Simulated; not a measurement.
# SiH− (triplet): inputs that go wrong at distance Si1–H2 = 4.164 Å

3 inputs are run for SiH− (triplet) as typed; the log has to tell whether the result can be used and what must change.

Computed with an electronic-structure code, Gaussian basis. Level: the settings change from run to run.

13 further runs of the same task are left out: 1 for a known fault of the program, 8 that didn't finish, 4 set aside as unsound or not needed. Runs told in other sessions of the task aren't counted.

### Step 1. The geometry

The geometry derives from a PBE0/def2-TZVPD stationary point (not a proven minimum). One bond is set to the value named and the two fragments are kept rigid.

2 atoms, charge -1, spin multiplicity 3.

Atoms are counted from 1 here; the program's logs count them from 0.

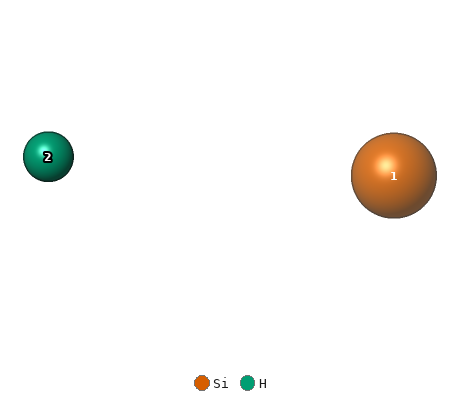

The geometry (silicon orange, hydrogen teal); atoms are numbered from 1 in the order of the file.

### Step 2. Try 1

Contents of in.yaml:

```yaml
crystal:
  periodic: [false, false, false]
  atoms:
    - {symbol: Si, position_ang: [0.000000, 0.000000, 0.000000]}
    - {symbol: H, position_ang: [0.000000, 0.000000, 4.164000]}
basis:
  gaussian: {orbitals: aug-cc-pVDZ}
total_charge: -1
magnetization: {spin_polarized: false, initial_magnetization: 2}
correlation: {active_space: {ras: {orbitals: [2, 2, 27], electrons: 26, max_holes: 2, max_particles: 2}, fixed_orbitals: true}}
output: {forces: true}
```

On the command line:

```bash
$ dft run in.yaml --threads 1 --pin off --events-out ev --progress --plain --max-ram 2393MiB
```

The program printed:

```text
Functional definition: HF
  name "HF"
  cite "Fock, Z. Phys. 61, 126 (1930) doi:10.1007/BF01340294"
  parent pbe
  exchange = exact_x
  correlation = 0
363 factors; integrals over basis functions are off by at most 8.3e-4 eV
mean field evaluation 1: about -7869.4305 eV, gradient 1.4e1 eV
mean field evaluation 2: about -7869.4302 eV, gradient 1.4e1 eV
mean field evaluation 4: about -7872.9599 eV, gradient 6.3e0 eV
mean field evaluation 8: about -7873.5291 eV, gradient 2.7e-1 eV
mean field evaluation 16: about -7872.7981 eV, gradient 7.6e-2 eV
mean field evaluation 32: about -7873.1887 eV, gradient 1.4e-1 eV
mean field evaluation 64: about -7872.7997 eV, gradient 9.0e-2 eV
mean field evaluation 96: about -7873.1890 eV, gradient 1.2e-3 eV
mean field evaluation 128: about -7873.1890 eV, gradient 7.5e-3 eV
mean field -7873.53073234 eV, -289.3469175427 hartree, gradient 5.2e-6 eV, S^2 2.000000; 13 other end points of the search recorded, 0 dependent functions left out
reference -7873.53073234 eV, -289.3469175427 hartree; 9, 7 occupied and 27, 29 virtual orbitals, 363 factors
Error: 26 electrons in 31 orbitals form no window around the highest filled level of the reference
```

Run time: 0.63 s. Hardware: 1 thread of Arm Neoverse V1, shared host.

What is wrong: The run stopped with an error. The electron count of the restricted space is wrong. To mend it, count the correlated electrons again.

### Step 3. Try 2

Contents of in.yaml:

```yaml
crystal:
  periodic: [false, false, false]
  atoms:
    - {symbol: Si, position_ang: [0.000000, 0.000000, 0.000000]}
    - {symbol: H, position_ang: [0.000000, 0.000000, 4.164000]}
basis:
  gaussian: {orbitals: def2-SVP, point_charges: [{charge: 1.00, position_ang: [2.908, 0.125, -0.555]}]}
total_charge: -1
magnetization: {spin_polarized: false, initial_magnetization: 3}
correlation: {method: ccsd_t, electrons: outside_noble_gas}
accuracy: high
```

Same command.

The program printed:

```text
Error: a molecule whose nuclei and cores have a total charge of 15 cannot have a net charge of -1 together with 3 unpaired electrons
```

It took 0.03 s on 1 thread of Arm Neoverse V1, shared host.

What is wrong: The run was refused. The number of unpaired electrons doesn't fit the electron count. Fix: make charge and initial_magnetization agree.

(Continued in part 2 of 2.)
